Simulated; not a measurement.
# Single-point calculation, with input and output: LuAgO2

System: LuAgO2 (R-3m, 4 atoms in the cell).
Method: DFT, PBEsol, all-electron LAPW, scalar-relativistic; levels and slopes about the band extrema at the converged density, no spin polarisation.

The structure derives from a Materials Project entry.

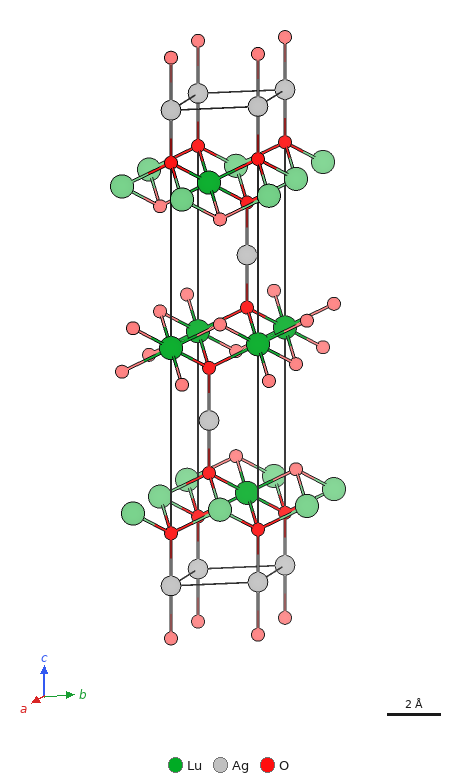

Fig. 1: The structure (ball-and-stick view of the cell 3 times as large as that of the calculation, set on its symmetry axes, seen slightly off an axis; neighbours outside the cell are drawn fainter). An atom can appear more than once, as a periodic image. Near neighbours in the periodic cell (some may lie outside the picture): Lu has 6 O at 2.22 Å; Ag has 2 O at 2.04 Å; O has 1 Ag at 2.04 Å and 3 Lu at 2.22 Å.

Input
```yaml
crystal:
  lattice:
    - [1.69567363233, 0.97899762808, 6.16315205361]
    - [-1.69567363233, 0.97899762808, 6.16315205361]
    - [0.0, -1.95799525616, 6.16315205361]
  atoms:
    - { symbol: Lu, position: [0.5, 0.5, 0.5] }
    - { symbol: Ag, position: [0.0, 0.0, 0.0] }
    - { symbol: O, position: [0.889495785932, 0.889495785932, 0.889495785932] }
    - { symbol: O, position: [0.110504214068, 0.110504214068, 0.110504214068] }
kpoints:
  mp_grid: { grid: [8, 8, 8] }
scf:
  occupations: { method: fixed }
hamiltonian:
  xc: pbesol
  pseudopotentials: { kind: all_electron, lapw: { basis_error: 0.001 } }
output:
  eigenstates:
    kpoints:
      - [0.0, 0.0, 0.0]
      - [0.001349374, -0.001349374, 0.0]
      - [0.002698748, -0.002698748, 0.0]
      - [0.005397497, -0.005397497, 0.0]
      - [0.000779062, 0.000779062, -0.001558123]
      - [0.001558123, 0.001558123, -0.003116246]
      - [0.003116246, 0.003116246, -0.006232492]
      - [0.004904481, 0.004904481, 0.004904481]
      - [0.009808961, 0.009808961, 0.009808961]
      - [0.019617922, 0.019617922, 0.019617922]
      - [0.001505031, -0.000403272, -0.001101759]
      - [0.003010063, -0.000806544, -0.002203519]
      - [0.006020125, -0.001613088, -0.004407038]
      - [0.004422143, 0.00251384, 0.003467991]
      - [0.008844286, 0.00502768, 0.006935983]
      - [0.017688572, 0.010055359, 0.013871966]
      - [0.004018871, 0.004018871, 0.002366232]
      - [0.008037742, 0.008037742, 0.004732464]
      - [0.016075485, 0.016075485, 0.009464928]
      - [0.004060456, 0.002502333, 0.00193202]
      - [0.008120912, 0.005004666, 0.003864041]
      - [0.016241825, 0.010009332, 0.007728082]
      - [0.263490355, -0.381268211, -0.381268215]
      - [0.26483973, -0.382617585, -0.381268215]
      - [0.266189104, -0.383966959, -0.381268215]
      - [0.268887852, -0.386665707, -0.381268215]
      - [0.262140981, -0.379918836, -0.381268215]
      - [0.260791607, -0.378569462, -0.381268215]
      - [0.258092859, -0.375870714, -0.381268215]
      - [0.264269417, -0.380489149, -0.382826339]
      - [0.265048479, -0.379710088, -0.384384462]
      - [0.266606602, -0.378151964, -0.387500708]
      - [0.262711294, -0.382047272, -0.379710092]
      - [0.261932232, -0.382826334, -0.378151969]
      - [0.260374109, -0.384384457, -0.375035723]
      - [0.268394836, -0.37636373, -0.376363735]
      - [0.273299317, -0.37145925, -0.371459254]
      - [0.283108278, -0.361650288, -0.361650293]
      - [0.258585875, -0.386172691, -0.386172696]
      - [0.253681394, -0.391077172, -0.391077177]
      - [0.243872433, -0.400886133, -0.400886138]
      - [0.264995387, -0.381671483, -0.382369975]
      - [0.266500418, -0.382074755, -0.383471734]
      - [0.269510481, -0.382881298, -0.385675253]
      - [0.261985324, -0.380864939, -0.380166456]
      - [0.260480293, -0.380461667, -0.379064697]
      - [0.25747023, -0.379655123, -0.376861178]
      - [0.263893627, -0.382773242, -0.380166456]
      - [0.264296899, -0.384278273, -0.379064697]
      - [0.265103443, -0.387288336, -0.376861178]
      - [0.263087083, -0.379763179, -0.382369975]
      - [0.262683812, -0.378258148, -0.383471734]
      - [0.261877268, -0.375248085, -0.385675253]
      - [0.267912499, -0.378754371, -0.377800224]
      - [0.272334642, -0.376240531, -0.374332232]
      - [0.281178928, -0.371212851, -0.36739625]
      - [0.259068212, -0.38378205, -0.384736207]
      - [0.254646069, -0.38629589, -0.388204198]
      - [0.245801783, -0.39132357, -0.395140181]
      - [0.267509227, -0.377249339, -0.378901983]
      - [0.271528098, -0.373230468, -0.376535751]
      - [0.27956584, -0.365192726, -0.371803287]
      - [0.259471484, -0.385287082, -0.383634447]
      - [0.255452613, -0.389305953, -0.386000679]
      - [0.247414871, -0.397343695, -0.390733144]
      - [0.0, 0.0, -0.5]
      - [0.001349374, -0.001349374, -0.5]
      - [0.002698748, -0.002698748, -0.5]
      - [0.005397497, -0.005397497, -0.5]
      - [0.000779062, 0.000779062, -0.501558123]
      - [0.001558123, 0.001558123, -0.503116246]
      - [0.003116246, 0.003116246, -0.506232492]
      - [0.004904481, 0.004904481, -0.495095519]
      - [0.009808961, 0.009808961, -0.490191039]
      - [0.019617922, 0.019617922, -0.480382078]
      - [0.001505031, -0.000403272, -0.501101759]
      - [0.003010063, -0.000806544, -0.502203519]
      - [0.006020125, -0.001613088, -0.504407038]
      - [0.004422143, 0.00251384, -0.496532009]
      - [0.008844286, 0.00502768, -0.493064017]
      - [0.017688572, 0.010055359, -0.486128034]
      - [0.004018871, 0.004018871, -0.497633768]
      - [0.008037742, 0.008037742, -0.495267536]
      - [0.016075485, 0.016075485, -0.490535072]
      - [0.004060456, 0.002502333, -0.49806798]
      - [0.008120912, 0.005004666, -0.496135959]
      - [0.016241825, 0.010009332, -0.492271918]
      - [-0.5, -0.5, -0.5]
      - [-0.498650626, -0.501349374, -0.5]
      - [-0.497301252, -0.502698748, -0.5]
      - [-0.494602503, -0.505397497, -0.5]
      - [-0.499220938, -0.499220938, -0.501558123]
      - [-0.498441877, -0.498441877, -0.503116246]
      - [-0.496883754, -0.496883754, -0.506232492]
      - [-0.495095519, -0.495095519, -0.495095519]
      - [-0.490191039, -0.490191039, -0.490191039]
      - [-0.480382078, -0.480382078, -0.480382078]
      - [-0.498494969, -0.500403272, -0.501101759]
      - [-0.496989937, -0.500806544, -0.502203519]
      - [-0.493979875, -0.501613088, -0.504407038]
      - [-0.495577857, -0.49748616, -0.496532009]
      - [-0.491155714, -0.49497232, -0.493064017]
      - [-0.482311428, -0.489944641, -0.486128034]
      - [-0.495981129, -0.495981129, -0.497633768]
      - [-0.491962258, -0.491962258, -0.495267536]
      - [-0.483924515, -0.483924515, -0.490535072]
      - [-0.495939544, -0.497497667, -0.49806798]
      - [-0.491879088, -0.494995334, -0.496135959]
      - [-0.483758175, -0.489990668, -0.492271918]
    de_dk: true
    e_range: [-3, 5.149811351214]
checkpoint:
  read: ck
  post_process_only: true
```

Machine: 1 thread of Arm Neoverse V2, 24 GiB of memory available, shared host.

Run as:
```bash
dft run input.yaml --threads 1 --pin off --max-ram 3072MiB --backend cpu --events-out ev --progress --plain --runs-dir out
```

What the program printed
```
LAPW: plane waves up to 10.369 Å⁻¹, error target 1.0e-3 eV per atom; small_component_spin mean_spin; O in spheres of 0.906 Å, 8 of its electrons in bands, Dirac shells []; Ag in spheres of 1.137 Å, 35 of its electrons in bands, Dirac shells []; Lu in spheres of 1.223 Å, 43 of its electrons in bands, Dirac shells [] (how accurate: hamiltonian.pseudopotentials.lapw.basis_error, Limitations)
Engine: dft, aarch64-unknown-linux-gnu
Pseudopotentials: kind: all_electron
Pseudopotential: Lu, LAPW, valence charge 43, lapw/all_electron/scalar/gaussian/Lu, Koelling and Harmon's equation, gaussian nucleus
Pseudopotential: Ag, LAPW, valence charge 35, lapw/all_electron/scalar/gaussian/Ag, Koelling and Harmon's equation, gaussian nucleus
Pseudopotential: O, LAPW, valence charge 8, lapw/all_electron/scalar/gaussian/O, Koelling and Harmon's equation, gaussian nucleus
Functional definition: PBEsol
  exchange = pbesol_x
  correlation = pbesol_c
Crystal: 4 atoms, lattice volume = 61.387 Å³
Basis set: ecut = 409.60158897763614 eV, 1179 PW (Γ), FFT grids on a1−a3, a2−a3, a3, exchange–correlation at level 2
Bands: 57, of which v1, the nominal top of the filled ones, is band 47 counted from 1 (46 counted from 0)
Symmetry: 12 space group operations
Space group: R-3m (ITA 166), of the structure as read, at distance tolerance 3.9e-5 Å
k-points: 65 of 512
Non-local potential: Lu, projectors of the file, none
Non-local potential: Ag, projectors of the file, none
Non-local potential: O, projectors of the file, none
Initial density: read from a saved state, or passed on in memory by an earlier SCF of this step, an earlier step, the calling program or the single point that the run made first
Stability of the state it starts from, as read at its close in the unpolarized treatment: not read negative (Ritz values of 1 − χ₀K, real part plus size of imaginary part, from 0.95 to 0.98, by its mixing steps under the symmetry group of the SCF that read it)
Initial wavefunctions: plane waves of lowest kinetic energy (no species holds an atomic orbital)
Functional: x = pbesol(κ = 0.804, μ = 0.12345679012345678), c = pbesol(β = 0.046)
NSCF: frozen V_eff on 65 k-points
the basis was enlarged: its passes take 669.5 KiB over the memory plan, 1 of 1 planned eigensolver slots
SCF 1: post-processed at a frozen density
NSCF: frozen V_eff on 109 k-points
post-processed at a frozen density (a non-self-consistent diagonalisation pass)
Frozen density: held to its close (this run's Kohn–Sham map moves it by 0.987 times the closing residual that it is held to, a close tighter than 2.5e-8 e/Å³ being held as that figure; up to 4 times is held)
Free energy (F): -544797.723861 eV
Harris-Foulkes:  -544797.723861 eV  (|F-HF|=1.16e-10)
Internal energy: -544797.723861 eV  (E = F + TS)
E sigma→0 (E₀):  -544797.723861 eV
Fermi energy:    12.192271 eV
--- Per-component energies (eV) ---
  E_band       = -13529.371242
  E_kinetic    = 594579.996553
  E_xc         = -12537.941344
  E_electrostatic = -1126839.779070  (all electrons and nuclei)
  E_smearing   = -0.000000  (= −TS)
  E_closure    = 0.000000  (closes the sum)
  E_atoms      = -544769.964030  (free atoms, spherical and without spin; not in F)
  Σ components = -544797.723861   (vs F -544797.723861, Δ=0.00e0)
--- Band table (eV; the first three rows and the last of 65) ---
  k-point 0: bands = ["-540.0040", "-540.0040", "-539.8769", "-490.6805", "-490.6805", "-464.9372", "-341.4837", "-341.4837", "-341.3908", "-341.3777", "-341.3777", "-337.7565", "-337.7269", "-337.7269", "-171.9665", "-171.9523", "-171.9523", "-171.9245", "-171.9245", "-78.0497", "-41.6527", "-41.5339", "-41.5164", "-41.5164", "-12.6417", "-12.0999", "-12.0999", "-5.4952", "-4.0736", "6.2425", "8.1665", "8.1665", "8.7970", "8.9382", "9.3086", "9.3086", "9.4788", "9.4788", "9.7638", "9.8256", "9.8256", "9.9126", "10.3975", "10.3975", "10.7611", "11.3484", "11.3484", "14.3421", "18.2324", "18.2324", "18.5097", "18.5335", "20.7482", "22.6788", "22.6788", "24.3187", "27.4932"]
  k-point 1: bands = ["-540.0040", "-540.0040", "-539.8769", "-490.6805", "-490.6805", "-464.9372", "-341.4837", "-341.4837", "-341.3908", "-341.3777", "-341.3777", "-337.7565", "-337.7269", "-337.7269", "-171.9665", "-171.9523", "-171.9523", "-171.9245", "-171.9245", "-78.0496", "-41.6525", "-41.5293", "-41.5187", "-41.5171", "-12.6075", "-12.2475", "-12.1218", "-5.2964", "-4.1742", "6.3763", "8.0219", "8.2372", "8.9097", "9.0467", "9.2939", "9.3072", "9.4669", "9.5758", "9.7667", "9.8234", "9.8324", "9.8941", "10.2726", "10.4046", "10.9381", "11.0071", "11.2695", "14.6684", "17.8059", "18.5248", "18.6044", "18.9421", "20.8460", "22.7107", "22.8001", "25.1408", "25.8007"]
  k-point 2: bands = ["-540.0040", "-540.0040", "-539.8769", "-490.6805", "-490.6805", "-464.9372", "-341.4837", "-341.4837", "-341.3908", "-341.3777", "-341.3777", "-337.7565", "-337.7269", "-337.7269", "-171.9665", "-171.9523", "-171.9523", "-171.9245", "-171.9245", "-78.0493", "-41.6519", "-41.5249", "-41.5186", "-41.5172", "-12.5972", "-12.4995", "-12.1742", "-4.8807", "-4.3772", "6.7062", "7.8788", "8.4084", "8.6519", "9.1422", "9.2519", "9.3057", "9.7552", "9.7848", "9.8011", "9.8186", "9.8703", "9.9604", "10.0566", "10.2760", "10.5373", "11.2610", "11.2969", "15.2361", "17.3873", "18.7232", "19.2359", "19.3544", "21.2955", "22.8403", "22.9236", "23.3791", "25.3508"]
  k-point 64: bands = ["-540.0040", "-540.0040", "-539.8769", "-490.6805", "-490.6805", "-464.9372", "-341.4837", "-341.4837", "-341.3908", "-341.3777", "-341.3777", "-337.7565", "-337.7269", "-337.7269", "-171.9665", "-171.9523", "-171.9523", "-171.9245", "-171.9245", "-78.0497", "-41.6533", "-41.5333", "-41.5164", "-41.5164", "-12.6462", "-12.0999", "-12.0999", "-5.3283", "-4.2885", "7.4112", "7.7436", "8.6711", "8.6711", "8.8193", "8.8193", "8.8542", "9.4764", "9.4764", "9.7584", "9.8157", "9.8157", "9.8679", "9.8679", "9.9126", "10.2161", "11.9787", "11.9787", "15.9803", "16.0770", "18.1688", "18.1688", "19.6466", "21.4839", "22.4554", "22.4554", "24.8427", "27.5866"]
```

Results in brief

```csv
quantity,value
outcome,converged
space group (tolerance 0.01 Å),R-3m (166)
electrons in bands (core shells apart),94
free energy,−544797.7239 eV
Fermi energy,12.192 eV
gap on the k-point mesh,2.15 eV
wall time,2.2 min
peak memory,0.95 GiB
```
